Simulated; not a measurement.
**SiC: field-gradient calculation**

SiC (P1, 4 atoms in the cell), computed with DFT, PBEsol, PAW with the program's default frozen-core files, scalar-relativistic, no spin polarisation.

The structure derives from an entry of the Crystallography Open Database. It belongs to a series of runs on one base structure; here: equal xy, yz and zx shear strains of +3 %, PAW files. Figures and captions count atoms from 1; the log counts them from 0 in places.

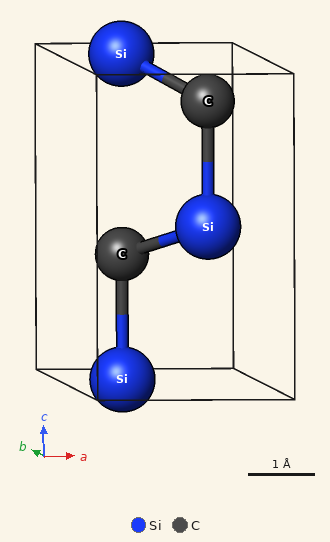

Fig. 1: The structure as given in the input (ball-and-stick view of the cell of the calculation, seen slightly off an axis). An atom can appear more than once, as a periodic image. Near neighbours in the periodic cell (some may lie outside the picture): Si has 4 C at 1.84 to 1.94 Å; C has 4 Si at 1.84 to 1.94 Å.

### Input file
```yaml
crystal:
  lattice:
    - [3.0759982064, 0.0461399731, 0.0461399731]
    - [-1.4980407144, 2.6408226022, 0.0168884023]
    - [0.07572, 0.07572, 5.048]
  atoms:
    - { symbol: Si, position: [0.3333333333, 0.6666666667, 0.0] }
    - { symbol: Si, position: [0.6666666667, 0.3333333333, 0.5] }
    - { symbol: C, position: [0.3333333333, 0.6666666667, 0.385] }
    - { symbol: C, position: [0.6666666667, 0.3333333333, 0.885] }
kpoints:
  mp_grid: { grid: [15, 15, 8] }
scf:
  occupations: { method: fermi_dirac, width: 0.08 }
hamiltonian:
  xc: pbesol
  pseudopotentials: { kind: paw }
output:
  forces: true
  stress: true
  eigenvalues: true
  efg: { contact_densities: true }
  write_density: true
  write_potential: true
  elf: true
  volumetric_format: npy
```

Hardware: 1 thread of Arm Neoverse V2, 24 GiB of memory available, shared host.

Launch command:
```bash
dft run input.yaml --threads 1 --pin off --max-ram 6144MiB --backend cpu --events-out ev --progress --plain --runs-dir out
```

### Log
```
Engine: dft, aarch64-unknown-linux-gnu
Pseudopotentials: kind: paw
Pseudopotential: Si, paw, valence charge 4, recommended cutoff 420 eV (normal), Si.paw
Pseudopotential: C, paw, valence charge 4, recommended cutoff 420 eV (normal), C.paw
Functional definition: PBEsol
  exchange = pbesol_x
  correlation = pbesol_c
Crystal: 4 atoms, lattice volume = 41.336 Å³
Basis set: ecut = 420 eV, 803 PW (Γ), exchange–correlation on 48×48×72 points (8 copies of the dense FFT grid, shifted against one another)
Bands: 12, of which v1, the nominal top of the filled ones, is band 8 counted from 1 (7 counted from 0)
Symmetry: 1 space group operations
Space group: P1 (ITA 1), of the structure as read, at distance tolerance 3.5e-5 Å
k-points: 901 of 1800 (time reversal used)
Non-local potential: Si, projectors of the file, l = 0: 2, l = 1: 2, l = 2: 2
Non-local potential: C, projectors of the file, l = 0: 2, l = 1: 2, l = 2: 1
PAW form: soft (Blöchl's): semilocal exchange-correlation on the pseudo side does not see the compensation charge
PAW frozen core: Si, regenerated for the run's functional, and the local potential with it (the file was generated under x = pbe(κ = 0.804, μ = 0.2195149727645171), c = pbe(β = 0.06672455060314922))
PAW frozen core: C, regenerated for the run's functional, and the local potential with it (the file was generated under x = pbe(κ = 0.804, μ = 0.2195149727645171), c = pbe(β = 0.06672455060314922))
PAW one-centre angular grid: Si, 110 points (default); XC on 64 Gauss nodes
PAW one-centre angular grid: C, 110 points (default); XC on 64 Gauss nodes
Initial density: superposition of atomic densities (neutral atoms: chi_scale 0, normalization atom), corrected by the library's trained network
Initial wavefunctions: pseudopotential atomic-orbital guess
Functional: x = pbesol(κ = 0.804, μ = 0.12345679012345678), c = pbesol(β = 0.046)
SCF iter   1: F=—  HF=-1737.312587 eV  |F-HF|=—  |Δ(HF+E_count)|=         —  Δρ=8.34e-3  dr2=3.51e-2  ethr=1.77e-3  ⟨swp⟩=5.1  Hψ=70557  notcnv=0
preconditioner: auto → none  [insulator: Δε(μ)=2.014 eV  Ē_g=11.779 eV  σ=0.080 eV  W_gap=1.00  n_scr=2 (ndim 8)  ℏωp=23.1 eV  f_vac=0.000  D(μ)=0.00/eV (n_scr^D=0)  ε∞_Penn≈4.8]
SCF iter   2: F=—  HF=-1737.302904 eV  |F-HF|=—  |Δ(HF+E_count)|=   9.68e-3  Δρ=2.38e-3  dr2=1.88e-3  ethr=2.20e-4  ⟨swp⟩=2.7  Hψ=26868  notcnv=0
SCF iter   3: F=—  HF=-1737.302390 eV  |F-HF|=—  |Δ(HF+E_count)|=   5.13e-4  Δρ=7.63e-4  dr2=1.72e-4  ethr=1.18e-5  ⟨swp⟩=2.0  Hψ=16502  notcnv=0
SCF iter   4: F=—  HF=-1737.302386 eV  |F-HF|=—  |Δ(HF+E_count)|=   4.76e-6  Δρ=1.12e-4  dr2=2.79e-6  ethr=1.08e-6  ⟨swp⟩=2.0  Hψ=18019  notcnv=0
SCF iter   5: F=—  HF=-1737.302394 eV  |F-HF|=—  |Δ(HF+E_count)|=   8.44e-6  Δρ=3.56e-5  dr2=1.45e-6  ethr=1.74e-8  ⟨swp⟩=2.4  Hψ=16612  notcnv=0
SCF iter   6: F=-1737.302394 eV  HF=-1737.302394 eV  |F-HF|=1.36e-8  |Δ(HF+E_count)|=   3.86e-7  Δρ=5.52e-6  dr2=1.85e-8  ethr=6.25e-10  ⟨swp⟩=6.9  Hψ=69096  notcnv=0
SCF 1 converged in 6 iterations: F = -1737.302394 eV  dr2 = 1.85e-8
  greatest PAW one-centre occupation: 0.644 electrons in one spin orbital (limit 2), on the C atom at site 3 (counted from 0), in its partial waves of l = 0
```

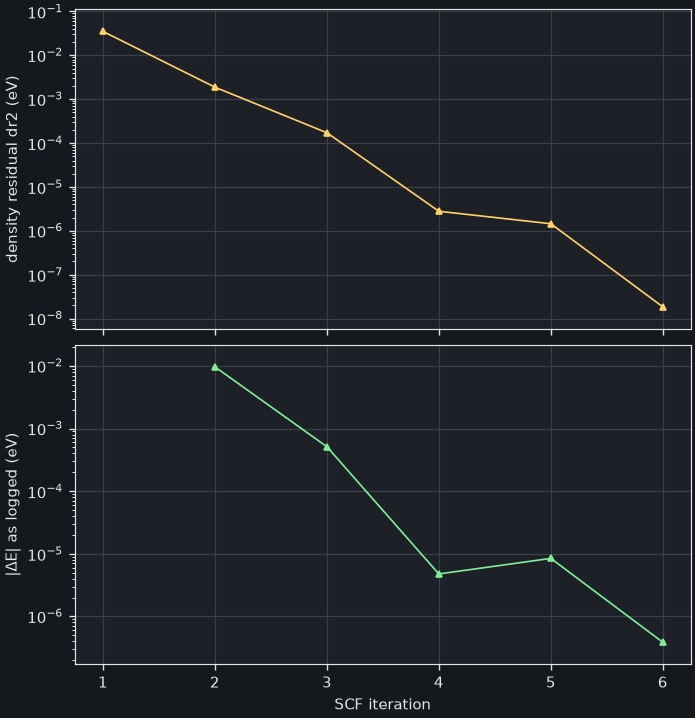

Fig. 2: Convergence of the self-consistent field: density residual dr2 and size of the energy change against the SCF iteration. The residual falls at every step.

```
SCF converged after 6 iterations
Free energy (F): -1737.302394 eV
Harris-Foulkes:  -1737.302394 eV  (|F-HF|=1.36e-8)
Internal energy: -1737.302394 eV  (E = F + TS)
E sigma→0 (E₀):  -1737.302394 eV
Entropy (-TS):   -0.000000 eV (-0.000 meV/atom)
Fermi energy:    10.844685 eV
--- Per-component energies (eV) ---
  E_band       = 56.383058
  E_kinetic    = 270.898737
  E_local      = -209.699976  (includes V_loc(G=0)·N_el)
  E_nonlocal   = 104.001097
  E_hartree    = 64.128163
  E_xc         = -209.366945
  E_vxc        = -218.458855  (∫ρ·V_xc dr)
  E_paw        = -1188.678963  (= ΣΔE_a)
  E_vpaw       = -18.613503  (= ΣTr[D̂ρ^β])
  E_aug_tail   = 0.000027  (compensation charges beyond the density's cutoff)
  E_ewald      = -568.689855
  E_core_change = 0.105322  (= ΣΔE_core)
  E_smearing   = -0.000000  (= −TS)
  E_closure    = -0.000000  (closes the sum)
  Σ components = -1737.302394   (vs F -1737.302394, Δ=0.00e0)
--- Forces (eV/Å), atoms counted from 1 ---
  atom   1  Si    -0.42021692    -0.14274493     0.78361805
  atom   2  Si     0.09283845    -0.17973786     0.74784345
  atom   3  C     -0.13516030     0.17969174    -0.74475661
  atom   4  C      0.46252223     0.14278294    -0.78675155
  max |Σ_I F_I| component: 4.67e-5 eV/Å
--- Stress (GPa, compression-positive) ---
        2.240273      -7.286253      -5.003391
       -7.286252       2.295523      -4.990726
       -5.003392      -4.990726      -2.796430
  P = ⅓ Tr σ = 0.5798 GPa (5.798 kbar)
--- PAW observables at the nuclei: V_zz in 10²¹ V/m², potentials from the cell's mean, atoms counted from 1 ---
  atom   1  Si V_zz =    -1.783836   η = 0.9968   by run symmetry: allowed
            electrostatic potential = -1362.125674 V   contact ρ = 12757.829097 e/Å³
  atom   2  Si V_zz =    +1.732534   η = 0.5452   by run symmetry: allowed
            electrostatic potential = -1362.116313 V   contact ρ = 12757.810541 e/Å³
  atom   3  C  V_zz =    +0.476564   η = 0.5971   by run symmetry: allowed
            electrostatic potential = -418.423180 V   contact ρ = 859.809467 e/Å³
  atom   4  C  V_zz =    +0.552256   η = 0.6541   by run symmetry: allowed
            electrostatic potential = -418.426810 V   contact ρ = 859.819405 e/Å³
--- Band table (eV; the first three rows and the last of 901) ---
  k-point 0: bands = ["-6.0191", "-2.4750", "0.9725", "8.0638", "8.2620", "9.3174", "9.5540", "9.7828", "14.2231", "15.5651", "16.0373", "16.4289"]
  k-point 1: bands = ["-5.9426", "-2.7988", "1.4230", "8.1040", "8.3017", "9.1700", "9.4156", "9.4992", "14.2908", "15.7989", "16.1509", "16.4537"]
  k-point 2: bands = ["-5.7143", "-3.4746", "2.4747", "8.1187", "8.2438", "8.4270", "9.1624", "9.3465", "14.4923", "15.9554", "16.4773", "16.5538"]
  k-point 900: bands = ["-3.0254", "-1.1080", "1.3305", "3.4100", "4.4678", "6.1474", "6.9421", "8.0830", "13.1495", "13.5470", "16.7648", "17.0149"]
```

### File rho_z.tsv
```
# z_ang	rho[e/angstrom^3]
# format = dft-planar-average/11
# lattice	3.075998206	0.046139973	0.046139973
# lattice	-1.498040714	2.640822602	0.016888402
# lattice	0.075720000	0.075720000	5.048000000
# sites	4
# site	14	0.026638926	1.775928393	0.026638926
# site	14	1.589178566	0.948894183	2.560389450
# site	6	0.055791126	1.805080593	1.970118926
# site	6	1.618330766	0.978046383	4.503869450
0.000000	4.418357e-1
0.140254	3.569257e-1
0.280508	2.904875e-1
0.420761	2.466803e-1
0.561015	2.216700e-1
0.701269	2.095524e-1
0.841523	2.075268e-1
0.981776	2.170640e-1
1.122030	2.419462e-1
1.262284	2.857379e-1
1.402538	3.487722e-1
1.542791	4.256586e-1
1.683045	5.054466e-1
1.823299	5.756293e-1
1.963553	6.237478e-1
2.103807	6.355053e-1
2.244060	6.020264e-1
2.384314	5.306651e-1
2.524568	4.417933e-1
2.664822	3.569577e-1
2.805075	2.905797e-1
2.945329	2.468073e-1
3.085583	2.218041e-1
3.225837	2.096701e-1
3.366090	2.076100e-1
3.506344	2.171017e-1
3.646598	2.419343e-1
3.786852	2.856782e-1
3.927106	3.486747e-1
4.067359	4.255472e-1
4.207613	5.053641e-1
4.347867	5.756250e-1
4.488121	6.238387e-1
4.628374	6.356564e-1
4.768628	6.021803e-1
4.908882	5.307762e-1
```

### File v_z.tsv
```
# z_ang	v_es[eV]	v_tot[eV]
# format = dft-planar-average/11
# xc	pbesol
# density_cutoff_ev	1680
# datasets	Si=:simpson_from_first_knot:soft:shift=-540422	C=:simpson_from_first_knot:soft:shift=-124771
# lattice	3.075998206	0.046139973	0.046139973
# lattice	-1.498040714	2.640822602	0.016888402
# lattice	0.075720000	0.075720000	5.048000000
# sites	4
# site	14	0.026638926	1.775928393	0.026638926
# site	14	1.589178566	0.948894183	2.560389450
# site	6	0.055791126	1.805080593	1.970118926
# site	6	1.618330766	0.978046383	4.503869450
0.000000	-4.895014e0	-1.817386e1
0.140254	-3.310675e0	-1.586973e1
0.280508	-1.313761e0	-1.297506e1
0.420761	1.267143e0	-9.429053e0
0.561015	4.201613e0	-5.720580e0
0.701269	7.027508e0	-2.476387e0
0.841523	9.110157e0	-2.447702e-1
0.981776	1.026753e1	8.552720e-1
1.122030	1.064832e1	1.046700e0
1.262284	1.014668e1	1.248103e-1
1.402538	8.413096e0	-2.246438e0
1.542791	5.523365e0	-5.847714e0
1.683045	2.096043e0	-9.970836e0
1.823299	-1.483515e0	-1.414209e1
1.963553	-4.558402e0	-1.775650e1
2.103807	-6.383455e0	-2.003508e1
2.244060	-6.845629e0	-2.069494e1
2.384314	-6.209449e0	-1.992810e1
2.524568	-4.895012e0	-1.817504e1
2.664822	-3.309263e0	-1.586981e1
2.805075	-1.311049e0	-1.297443e1
2.945329	1.270836e0	-9.428011e0
3.085583	4.205843e0	-5.719087e0
3.225837	7.031806e0	-2.473884e0
3.366090	9.114109e0	-2.409170e-1
3.506344	1.027084e1	8.587256e-1
3.646598	1.065086e1	1.049790e0
3.786852	1.014850e1	1.288592e-1
3.927106	8.414393e0	-2.242203e0
4.067359	5.524483e0	-5.843709e0
4.207613	2.097364e0	-9.967070e0
4.347867	-1.481713e0	-1.413843e1
4.488121	-4.556109e0	-1.775275e1
4.628374	-6.380983e0	-2.003146e1
4.768628	-6.843498e0	-2.069178e1
4.908882	-6.208191e0	-1.992586e1
```

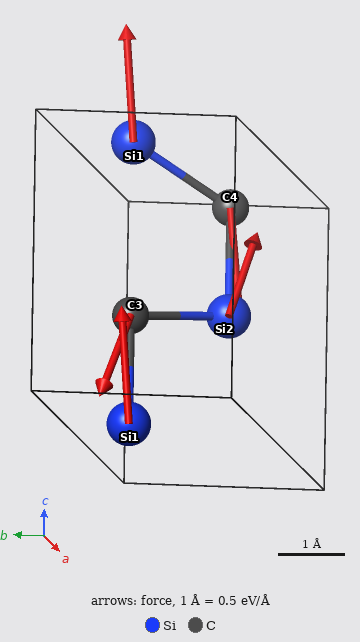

Fig. 3: Forces on the atoms as red arrows (ball-and-stick view of the cell of the calculation, seen at an oblique angle; atoms are numbered from 1 in the order of the input). The largest act on C4 (0.92 eV/Å); Si1 (0.90 eV/Å); C3 (0.78 eV/Å); Si2 (0.77 eV/Å). The geometry is not a stationary point of this energy.

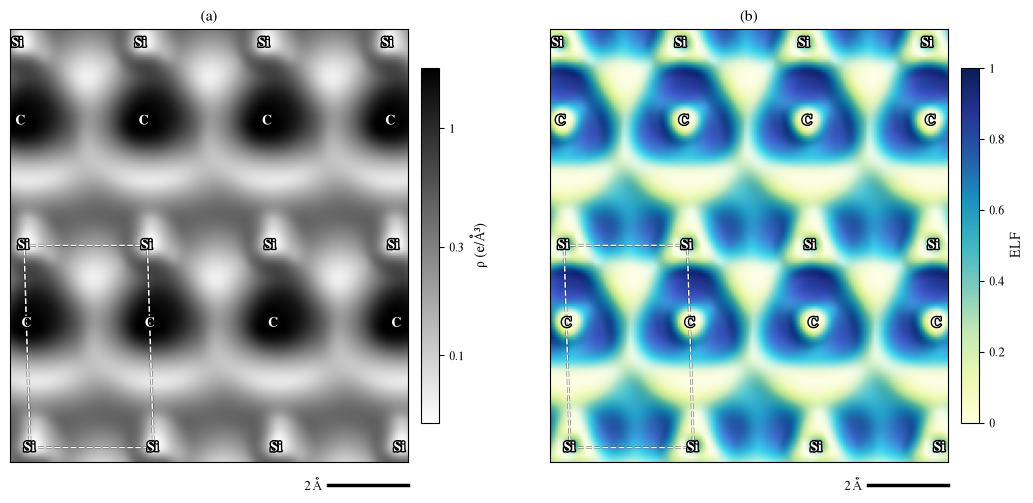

Fig. 4: (a) valence charge density (pseudo); (b) ELF on the (100) plane of the conventional cell. The section cuts through Si and C sites. Away from the nuclei the density in this plane falls to 0.09 e/Å³ at its lowest. Core electrons are frozen (PAW), so the fields are smoothed inside the atomic spheres.

### Summary

- outcome: converged
- space group (tolerance 0.01 Å): P1 (1)
- electrons treated: 16
- free energy: −1737.3024 eV
- Fermi energy: 10.845 eV
- pressure: 0.58 GPa
- field gradient V_zz (10²¹ V/m²): Si −1.78, Si 1.73, C 0.48, C 0.55
- largest force (length of the vector): 0.924 eV/Å
- wall time: 54 s
- peak memory: 0.78 GiB
